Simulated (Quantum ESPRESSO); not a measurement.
# Electron bands of BN

Qingsongite (BN), cubic, space group F4̄3m (No. 216), a = 3.615 Å. The bands below were calculated in Quantum ESPRESSO with the PBE functional (a plane-wave cutoff of 980 eV). Dots are the computed points. Zero is the top of the valence band.

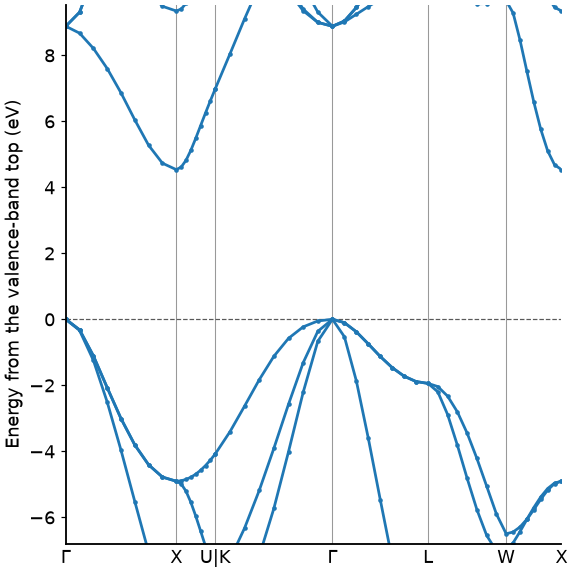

## Exercises

1. Where on the path does the valence band peak?
2. Where is the bottom of the conduction band?
3. Is the gap on this path direct, and how large is it?

## Answers

1. At Γ.
2. At X.
3. Indirect, 4.53 eV; the smallest vertical gap is 8.88 eV.

PBE as a rule gives too small a gap, so the measured one is probably larger.

Measured cost of this study's runs, whether or not they are used above (Quantum ESPRESSO's pw.x, PBE, BN, 2 atoms, cutoff 72 Ry), all on 4 MPI ranks of Arm Neoverse V1, shared host:

| run | k-mesh | wall time |
| --- | --- | --- |
| SCF | 10×10×10 | 2.3 s |
| bands at fixed density | – | 1.4 s |

Each time is that of one step. Some steps read the files of earlier runs, which need not all be listed here.

[This study's Quantum ESPRESSO runs used version 7.5.]
